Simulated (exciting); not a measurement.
# Electron–core-hole interaction in the F K spectrum of LiAsF6, part 2 of 3

Aim: the F K absorption edge of LiAsF6 with the electron–hole interaction treated explicitly, and what each term of the kernel does.

exciting sodium; X-ray absorption, core-level Bethe-Salpeter equation, exchange and statically screened direct term, Tamm-Dancoff, all-electron LAPW+lo LDA.

So far. Step 3 (A richer basis for the empty states): Against the first ground state the total energy moves by -15 meV an atom and the gap by 0.01 eV.

**4. Screening, kernels and BSE for F atom 2**

The absorber has 1 As at 1.74 Å and 1 Li at 2.00 Å (bent, 144°, site symmetry 1).

input.xml

```
<input>
  <title>LiAsF6</title>
  <structure speciespath="." autormt="false" epslat="1.0e-5">
    <crystal>
      <basevect>4.6168755223 2.6655543256 8.1712307263</basevect>
      <basevect>-4.6168755223 2.6655543256 8.1712307263</basevect>
      <basevect>0.0000000000 -5.3311086512 8.1712307263</basevect>
    </crystal>
    <species speciesfile="As.xml" rmt="1.852">
      <atom coord="0.0000000000 0.0000000000 0.0000000000"/>
    </species>
    <species speciesfile="F.xml" rmt="1.342">
      <atom coord="0.2292294700 0.6499861600 0.8881043600"/>
      <atom coord="0.8881043600 0.2292294700 0.6499861600"/>
      <atom coord="0.6499861600 0.8881043600 0.2292294700"/>
      <atom coord="0.1118956400 0.7707705300 0.3500138400"/>
      <atom coord="0.3500138400 0.1118956400 0.7707705300"/>
      <atom coord="0.7707705300 0.3500138400 0.1118956400"/>
    </species>
    <species speciesfile="Li.xml" rmt="1.946">
      <atom coord="0.5000000000 0.5000000000 0.5000000000"/>
    </species>
  </structure>
  <groundstate do="skip" xctype="LDA_PW" ngridk="3 3 3" rgkmax="6.5" gmaxvr="14" nempty="8" swidth="0.001" maxscl="100" epsengy="1e-5"/>
  <xs xstype="BSE" ngridk="3 3 3" ngridq="3 3 3" vkloff="0.097 0.273 0.493" rgkmax="6.5" nempty="35" gqmax="3" lmaxapwwf="5" lmaxemat="2" broad="0.01654" tevout="true">
    <energywindow intv="23.551 25.168" points="439"/>
    <screening screentype="full" nempty="60"/>
    <BSE xas="true" xasspecies="2" xasatom="1" xasedge="K" bsetype="singlet" nstlxas="1 31"/>
    <qpointset>
      <qpoint>0 0 0</qpoint>
    </qpointset>
    <plan>
      <doonly task="xsgeneigvec"/>
      <doonly task="writepmatxs"/>
      <doonly task="scrgeneigvec"/>
      <doonly task="scrwritepmat"/>
      <doonly task="screen"/>
      <doonly task="scrcoulint"/>
      <doonly task="exccoulint"/>
    </plan>
  </xs>
</input>
```

input.xml for the last start (plan only)

```
  <plan>
    <doonly task="bse"/>
  </plan>
```

Launch:

```bash
OMP_NUM_THREADS=1 mpirun -n 4 exciting
OMP_NUM_THREADS=4 exciting
```

Numbers of over 12 decimals in the logs are rounded to 6 here.

The log of the run:

```text
| EXCITING SODIUM started for task xsgeneigvec ( 301)                          =
One-shot GS runs for BSE calculations
One-shot GS runs for k+qmt/2 grids
Info(xsgeneigvec): Generating eigenvectors for Q-point      1
Info(xsgeneigvec): Generation of eigenvectors finished
| EXCITING SODIUM started for task writepmatxs ( 320)                          =
Info(writepmatxs): Momentum matrix elements finished
| EXCITING SODIUM started for task scrgeneigvec ( 401)                         =
One-shot GS runs for BSE calculations
One-shot GS runs for k+qmt/2 grids
Info(xsgeneigvec): Generating eigenvectors for Q-point      1
Using screening GS parameters.
Info(xsgeneigvec): Generation of eigenvectors finished
| EXCITING SODIUM started for task scrwritepmat ( 420)                         =
Info(writepmatxs): Momentum matrix elements finished
Info(scrwritepmat): Momentum matrix elements for screening finished
| EXCITING SODIUM started for task screen ( 430)                               =
Info(screenlauncher): Calculating screening for unshifted q-grid.
Info(screenlauncher): Number of q points:       6
Info(screenlauncher): lowest (partially)  unoccupied state:     31
Info(screenlauncher): highest (partially) occupied state  :     30
Info(screenlauncher): number of occupied states considered:   30
Info(screenlauncher): number of unoccupied states considered:   61
Info(screenlauncher): Starting loop over q-points
Info(screenlauncher): Screening for unshifted q-grid finished
Info(screenlauncher): Screening finished
| EXCITING SODIUM started for task scrcoulint ( 440)                           =
Info(scrcoulintlauncher): Setting up screened Coulomb interaction matrix W.
Info(scrcoulintlauncher): Using momentum transfer vectors from list :   1 to  1
Info(scrcoulintlauncher): Calculating screened Coulomb interaction matrix W
Info(scrcoulintlauncher): Momentum transfer list index: iqmt=  1
Info(scrcoulintlauncher): Momentum transfer: vqmtl=   0.000   0.000   0.000
Info(scrcoulintlauncher): Calculating RR block of W
Info(scrcoulint): Inspecting occupations...
Info(setranges_modxs): Number of non-reduced k-points:       27
Info(setranges_modxs): Number of states considered:       66
Info(setranges_modxs): Number of (partially) occupied states:        2
Info(setranges_modxs): Highest (partially) occupied states:       30
Info(setranges_modxs): Number of (partially) unoccupied states:       36
Info(setranges_modxs): Lowest (partially) unoccupied states:       31
Info(scrcoulint): Selecting transitions...
Info(select_transitions): Inspecting transitions in the  band interval:
  lowest occupied state:   1
  highest occupied state:   2
  lowest unoccupied state:  31
  highest unoccupied state:  61
  Opening gap with a scissor of:      0.000/H      0.000/eV
Info(select_transitions): Number of participating transitions:    1674
Info(scrcoulint): Size of file SCCLI will be about     0.021652 GB
Info(scrcoulint): Using q-grid
Info(scrcoulint): Number of reduced q-points:      6
Info(scrcoulint): Number of non-reduced q-points:     27
Info(scrcoulint): Calculating W(G1,G2,qr) fourier coefficients
Info(scrcoulint): Calculating W matrix elements
Info(scrcoulintlauncher): Screened coulomb interaction finished for iqmt=   1
| EXCITING SODIUM started for task exccoulint ( 441)                           =
Info(exccoulintlauncher): Setting up exchange interaction matrix V.
Info(exccoulintlauncher): Using momentum transfer vectors from list :   1 to  1
Info(exccoulintlauncher):Calculating exchange interaction matrix V
Info(exccoulintlauncher): Momentum transfer list index: iqmt=  1
Info(exccoulintlauncher): Momentum transfer: vqmtl=   0.000   0.000   0.000
Info(exccoulintlauncher): Calculating RR block of V
Info(exccoulint): Inspecting occupations...
Info(setranges_modxs): Number of non-reduced k-points:       27
Info(setranges_modxs): Number of states considered:       66
Info(setranges_modxs): Number of (partially) occupied states:        2
Info(setranges_modxs): Highest (partially) occupied states:       30
Info(setranges_modxs): Number of (partially) unoccupied states:       36
Info(setranges_modxs): Lowest (partially) unoccupied states:       31
Info(exccoulint): Selecting transitions...
Info(select_transitions): Inspecting transitions in the  band interval:
  lowest occupied state:   1
  highest occupied state:   2
  lowest unoccupied state:  31
  highest unoccupied state:  61
  Opening gap with a scissor of:      0.000/H      0.000/eV
Info(select_transitions): Number of participating transitions:    1674
Info(exccoulint): Size of file EXCLI will be about     0.021652 GB
Info(exccoulint): Generating plane wave matrix elements for momentum transfer iqmt=   1
  Timing (in seconds)	   :     435.346
Info(exccoulint): Generating V matrix elements
Info(exccoulint): Zeroing Coulomb potential at G+qmt index:  1
Info(exccoulintlauncher): Exchange interaction finished for iqmt=   1
| EXCITING SODIUM started for task bse ( 445)                                  =
Info(bselauncher): Init time:    2.106073
Info(bselauncher): Setting up and diagonalizing BSE Hamiltonian.
Info(bselauncher): Using momentum transfer vectors from list :   1 to  1
Info(bselauncher): Distributing qmt-points over   1 processes.
Info(bselauncher): BSE type: singlet
Info(bselauncher): Momentum transfer list index: iqmt=  1
Info(bselauncher): Momentum transfer: vqmtl=   0.000   0.000   0.000
Info(bse): Inspecting occupations...
Info(setranges_modxs): Number of non-reduced k-points:       27
Info(setranges_modxs): Number of states considered:       66
Info(setranges_modxs): Number of (partially) occupied states:        2
Info(setranges_modxs): Highest (partially) occupied states:       30
Info(setranges_modxs): Number of (partially) unoccupied states:       36
Info(setranges_modxs): Lowest (partially) unoccupied states:       31
Info(select_transitions): Inspecting transitions in the  band interval:
  lowest occupied state:   1
  highest occupied state:   2
  lowest unoccupied state:  31
  highest unoccupied state:  61
  Opening gap with a scissor of:      0.000/H      0.000/eV
Info(select_transitions): Number of participating transitions:    1674
Info(bse): Selecting transitions...
Info(bse):bsegap (eV):   652.996940
Info(bse): Assembling BSE matrix
  RR/RA blocks of global BSE-Hamiltonian:
  Size of the Hamiltonian:    1674
  Number of k-points:      27
  Distributing matrix to   1 processes
  Local matrix shape   1674 x  1674
Info(bse): max local RAM needed for BSE matrices ~     0.041757 GB
Info(setup_bse_block): Setting up RR part of hamiltonian
Info(setup_bse_block): Singlet spin state
Info(bse): Diagonalizing RR Hamiltonian (TDA)
Info(bse): Invoking Lapack routine ZHEEVR
      1674 eigen solutions found in the interval:
         i1=       1 i2=    1674
Info(bse): Writing excition energies and oscillator strengths to text file.
Info(makespectrum_dist): Making spectrum using formula for coupling with time reversed AR basis.
Info(makespectrum_dist): Using formalism for vanishing momentum transfer.
Info(writederived): Writing quantities derived from the macroscopic dielectric function.
Info(bselauncher): Spectrum finished for iqmt=  1
Info(bselauncher): All done for BSE type singlet
```

Run time: 25 min. Hardware: 4 MPI ranks of Intel Xeon at 2.50GHz (Skylake/Cascade Lake), shared host.

Wall time by task: xsgeneigvec 44 s, writepmatxs 17 s, scrgeneigvec 49 s, scrwritepmat 17 s, screen 7.1 min, scrcoulint 8.1 min, exccoulint 7.4 min, bse 11 s.

The F K spectrum of F atom 2 (energy from the Kohn–Sham onset, core level to the lowest empty state found on the meshes used, 652.85 eV; the ground-state mesh sets it, and the shifted mesh has its lowest transition 0.15 eV above it; Im ε scaled to the maximum of the singlet run; cut below the end of the band set):

```
E (eV)  isotropic  ε ⊥ c  ε ∥ c
  -7.0       0.03   0.03   0.03
  -6.0       0.07   0.07   0.07
  -5.0       0.27   0.27   0.26
  -4.0       0.79   0.79   0.78
  -3.0       0.13   0.13   0.13
  -2.0       0.06   0.06   0.07
  -1.0       0.09   0.08   0.09
   0.0       0.08   0.08   0.08
   1.0       0.18   0.18   0.18
   2.0       0.90   0.90   0.89
   3.0       0.49   0.49   0.49
   4.0       0.39   0.41   0.36
   5.0       0.38   0.40   0.35
   6.0       0.50   0.50   0.50
   7.0       0.50   0.48   0.53
   8.0       0.41   0.40   0.45
   9.0       0.34   0.31   0.40
  10.0       0.19   0.18   0.22
  11.0       0.14   0.13   0.14
  12.0       0.09   0.09   0.10
  13.0       0.09   0.09   0.08
  14.0       0.10   0.10   0.09
  15.0       0.13   0.14   0.10
  16.0       0.12   0.13   0.10
  17.0       0.08   0.08   0.07
  18.0       0.07   0.08   0.06
  19.0       0.08   0.08   0.08
  20.0       0.08   0.07   0.09
  21.0       0.09   0.08   0.11
  22.0       0.08   0.08   0.08
```

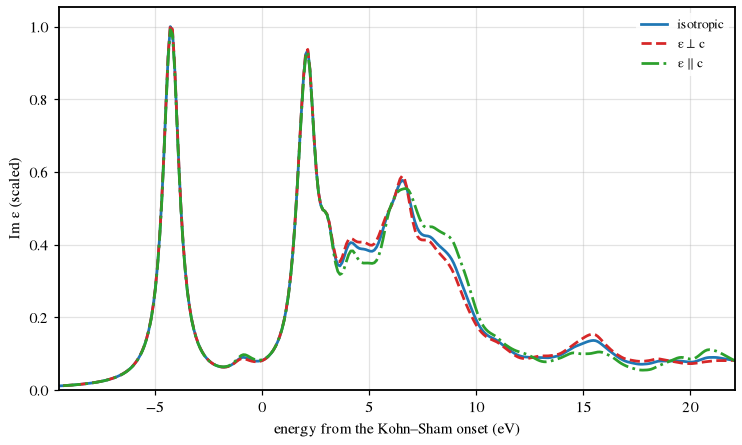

The F K edge of F atom 2.

Maxima (height): -4.3 eV (1.00), 2.1 eV (0.93), 4.1 eV (0.41), 6.6 eV (0.58) and 15.5 eV (0.14).

The Hamiltonian has 1674 rows. The lowest groups of eigenvalues and the brightest ones, on the scale above (the program counts from the shifted mesh's onset, 0.15 eV higher). Core spinors bring spin-forbidden partners, so dark means forbidden by spin or by symmetry, and the shifted mesh splits states that symmetry would keep together:

```
energy (eV)  states within 10 meV  relative strength
     -4.291                     1               dark
     -4.236                     1               1.00
     -1.092                     2             0.0088
     -0.944                     2              0.012
     -0.886                     2              0.011
     -0.798                     2             0.0037
      1.807                     1               0.19
      2.120                     2               0.37
      2.140                     1               0.36
      3.064                     1               0.24
      3.953                     2              0.065
      6.594                     2              0.062
```

**5. Independent particles**

Changes to input.xml since step 4:

```diff
@@ -27,3 +27,3 @@
     <screening screentype="full" nempty="60"/>
-    <BSE xas="true" xasspecies="2" xasatom="1" xasedge="K" bsetype="singlet" nstlxas="1 31"/>
+    <BSE xas="true" xasspecies="2" xasatom="1" xasedge="K" bsetype="IP" nstlxas="1 31"/>
     <qpointset>
@@ -32,9 +32,3 @@
     <plan>
-      <doonly task="xsgeneigvec"/>
-      <doonly task="writepmatxs"/>
-      <doonly task="scrgeneigvec"/>
-      <doonly task="scrwritepmat"/>
-      <doonly task="screen"/>
-      <doonly task="scrcoulint"/>
-      <doonly task="exccoulint"/>
+      <doonly task="bse"/>
     </plan>
```

Launch:

```bash
OMP_NUM_THREADS=4 exciting
```

The log of the run:

```text
| EXCITING SODIUM started for task bse ( 445)                                  =
Info(bselauncher): Init time:    1.614831
Info(bselauncher): Setting up and diagonalizing BSE Hamiltonian.
Info(bselauncher): Using momentum transfer vectors from list :   1 to  1
Info(bselauncher): Distributing qmt-points over   1 processes.
Info(bselauncher): BSE type: IP
Info(bselauncher): Momentum transfer list index: iqmt=  1
Info(bselauncher): Momentum transfer: vqmtl=   0.000   0.000   0.000
Info(bse): Inspecting occupations...
Info(setranges_modxs): Number of non-reduced k-points:       27
[...]
highest unoccupied state:  61
  Opening gap with a scissor of:      0.000/H      0.000/eV
Info(select_transitions): Number of participating transitions:    1674
Info(bse): Selecting transitions...
Info(bse):bsegap (eV):   652.996940
Info(bse): IP requested, nothing much to do
Info(bse): Writing excition energies and oscillator strengths to text file.
Info(makespectrum_dist): Making spectrum using formula for coupling with time reversed AR basis.
Info(makespectrum_dist): Using formalism for vanishing momentum transfer.
Info(writederived): Writing quantities derived from the macroscopic dielectric function.
Info(bselauncher): Spectrum finished for iqmt=  1
Info(bselauncher): All done for BSE type IP
```

Wall time 3 s (4 threads).

Maxima (height): 0.7 eV (0.52), 6.4 eV (0.59), 10.6 eV (0.62), 11.8 eV (0.58) and 17.4 eV (0.23); 1 lower ones aren't listed. Against the singlet run the r.m.s. difference is 91 %. Moving the earlier curve by +4.7 eV leaves 41 %. The highest maximum lies at 10.6 eV (0.62), against -4.3 eV (1.00).

**6. Exchange alone**

Changes to input.xml since step 5:

```diff
@@ -27,3 +27,3 @@
     <screening screentype="full" nempty="60"/>
-    <BSE xas="true" xasspecies="2" xasatom="1" xasedge="K" bsetype="IP" nstlxas="1 31"/>
+    <BSE xas="true" xasspecies="2" xasatom="1" xasedge="K" bsetype="RPA" nstlxas="1 31"/>
     <qpointset>
```

Launch:

```bash
OMP_NUM_THREADS=4 exciting
```

The log of the run:

```text
| EXCITING SODIUM started for task bse ( 445)                                  =
Info(bselauncher): Init time:    1.829938
Info(bselauncher): Setting up and diagonalizing BSE Hamiltonian.
Info(bselauncher): Using momentum transfer vectors from list :   1 to  1
Info(bselauncher): Distributing qmt-points over   1 processes.
Info(bselauncher): BSE type: RPA
Info(bselauncher): Momentum transfer list index: iqmt=  1
Info(bselauncher): Momentum transfer: vqmtl=   0.000   0.000   0.000
Info(bse): Inspecting occupations...
Info(setranges_modxs): Number of non-reduced k-points:       27
[...]
Info(setup_bse_block): Setting up RR part of hamiltonian
Info(setup_bse_block): Using RPA approximation
Info(bse): Diagonalizing RR Hamiltonian (TDA)
Info(bse): Invoking Lapack routine ZHEEVR
      1674 eigen solutions found in the interval:
         i1=       1 i2=    1674
Info(bse): Writing excition energies and oscillator strengths to text file.
Info(makespectrum_dist): Making spectrum using formula for coupling with time reversed AR basis.
Info(makespectrum_dist): Using formalism for vanishing momentum transfer.
Info(writederived): Writing quantities derived from the macroscopic dielectric function.
Info(bselauncher): Spectrum finished for iqmt=  1
Info(bselauncher): All done for BSE type RPA
```

Run time: 18 s. Hardware: 4 threads.

Maxima (height): 0.7 eV (0.51), 6.4 eV (0.58), 10.7 eV (0.62), 11.8 eV (0.59) and 17.4 eV (0.23); 1 lower ones aren't listed. Against the independent-particle run the r.m.s. difference is 2 %.

**7. A changed run**

In this try the input is made faulty on purpose, to show what that does.

Changes to input.xml since step 6:

```diff
@@ -24,6 +24,6 @@
   <groundstate do="skip" xctype="LDA_PW" ngridk="3 3 3" rgkmax="6.5" gmaxvr="14" nempty="8" swidth="0.001" maxscl="100" epsengy="1e-5"/>
-  <xs xstype="BSE" ngridk="3 3 3" ngridq="3 3 3" vkloff="0.097 0.273 0.493" rgkmax="6.5" nempty="35" gqmax="3" lmaxapwwf="5" lmaxemat="2" broad="0.01654" tevout="true">
+  <xs xstype="BSE" ngridk="3 3 3" ngridq="3 3 3" vkloff="0.097 0.273 0.493" rgkmax="6.5" nempty="35" gqmax="0.6" lmaxapwwf="5" lmaxemat="2" broad="0.01654" tevout="true">
     <energywindow intv="23.551 25.168" points="439"/>
     <screening screentype="full" nempty="60"/>
-    <BSE xas="true" xasspecies="2" xasatom="1" xasedge="K" bsetype="RPA" nstlxas="1 31"/>
+    <BSE xas="true" xasspecies="2" xasatom="1" xasedge="K" bsetype="singlet" nstlxas="1 31"/>
     <qpointset>
@@ -32,3 +32,6 @@
     <plan>
-      <doonly task="bse"/>
+      <doonly task="xsgeneigvec"/>
+      <doonly task="screen"/>
+      <doonly task="scrcoulint"/>
+      <doonly task="exccoulint"/>
     </plan>
```

input.xml for the last start (plan only)

```
  <plan>
    <doonly task="bse"/>
  </plan>
```

Launch:

```bash
OMP_NUM_THREADS=1 mpirun -n 4 exciting
OMP_NUM_THREADS=4 exciting
```

The log of the run:

```text
| EXCITING SODIUM started for task xsgeneigvec ( 301)                          =
One-shot GS runs for BSE calculations
One-shot GS runs for k+qmt/2 grids
Info(xsgeneigvec): Generating eigenvectors for Q-point      1
Info(xsgeneigvec): Generation of eigenvectors finished
| EXCITING SODIUM started for task screen ( 430)                               =
Info(screenlauncher): Calculating screening for unshifted q-grid.
Info(screenlauncher): Number of q points:       6
Info(screenlauncher): lowest (partially)  unoccupied state:     31
[...]
Info(setup_bse_block): Setting up RR part of hamiltonian
Info(setup_bse_block): Singlet spin state
Info(bse): Diagonalizing RR Hamiltonian (TDA)
Info(bse): Invoking Lapack routine ZHEEVR
      1674 eigen solutions found in the interval:
         i1=       1 i2=    1674
Info(bse): Writing excition energies and oscillator strengths to text file.
Info(makespectrum_dist): Making spectrum using formula for coupling with time reversed AR basis.
Info(makespectrum_dist): Using formalism for vanishing momentum transfer.
Info(writederived): Writing quantities derived from the macroscopic dielectric function.
Info(bselauncher): Spectrum finished for iqmt=  1
Info(bselauncher): All done for BSE type singlet
```

Run time: 4 min. Hardware: 4 MPI ranks.

The input has a fault: the cutoff of the kernels is far too low. The spectrum differs from the singlet run by 65 % r.m.s. Moving the earlier curve by +1.3 eV leaves 32 %. The highest maximum lies at 2.8 eV (0.74), against -4.3 eV (1.00). The first bright state moves from -4.24 to -2.72 eV. The kernels miss the short-range part of the Coulomb interaction, its components above their cutoff.

```
E (eV)  first run  this run
  -7.0       0.03      0.01
  -6.0       0.07      0.02
  -5.0       0.27      0.03
  -4.0       0.79      0.08
  -3.0       0.13      0.49
  -2.0       0.06      0.21
  -1.0       0.09      0.09
   0.0       0.08      0.06
   1.0       0.18      0.08
   2.0       0.90      0.22
   3.0       0.49      0.69
   4.0       0.39      0.44
   5.0       0.38      0.39
   6.0       0.50      0.44
   7.0       0.50      0.58
   8.0       0.41      0.50
   9.0       0.34      0.53
  10.0       0.19      0.37
  11.0       0.14      0.22
  12.0       0.09      0.15
  13.0       0.09      0.12
  14.0       0.10      0.13
  15.0       0.13      0.17
  16.0       0.12      0.16
  17.0       0.08      0.11
  18.0       0.07      0.09
  19.0       0.08      0.10
  20.0       0.08      0.10
  21.0       0.09      0.11
  22.0       0.08      0.11
```

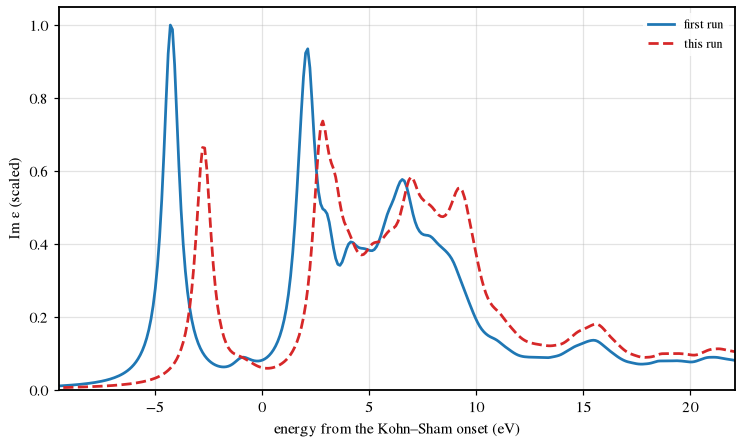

This run beside the first singlet run.

(Part 2 of 3 ends here.)

[Banner, clock and machine lines of the logs are left out without a mark of their own.]

[Logs are printed without paths, hosts, clocks, repeated set-up lines and the standing remarks that a program may print on its own settings, such as how far it seeks lower states.]

[Hosts, paths, dates, database ids (printed as entryN), source tags and the programs' standing remarks are cut or masked in the printed files.]
